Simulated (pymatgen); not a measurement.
# Two forms of Li₃In told apart by their powder lines

Li₃In is shown here in two structures: cubic Fm3̄m with a = 6.587 Å, and tetragonal I4/mmm with a = 4.161 Å and c = 8.456 Å; both cells were computed by DFT. Both X-ray powder patterns were calculated from the crystal structure from 1° to 25° for X-rays of 0.4959 Å (kinematic theory, neutral, spherical atoms, B factors of 0.5 to 1.2 Å²). Lines under 1 % of the strongest are left out.

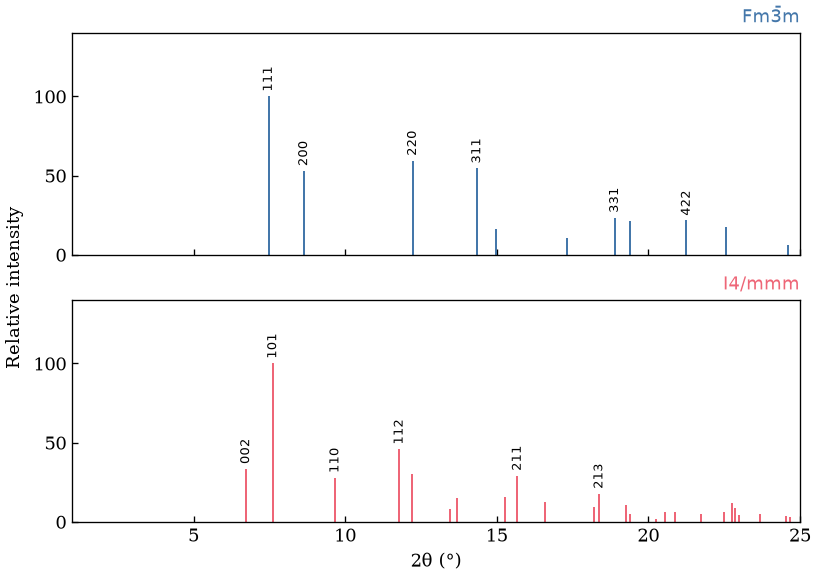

A line at 14.34° (55 %) points to Fm3̄m: I4/mmm has none within 0.6° of it. A line at 6.72° (33 %) points to I4/mmm: Fm3̄m has none within 0.6° of it. The Fm3̄m form takes 17.9 Å³ an atom, the I4/mmm form 18.3 Å³. The simulation doesn't tell which of the two is stable.

Wall times of the underlying runs (pymatgen, X-ray powder pattern, Li3In): 2 runs, 2.3 to 2.8 s each, on 1 thread of AMD EPYC 7R43 (Zen 3), shared host.
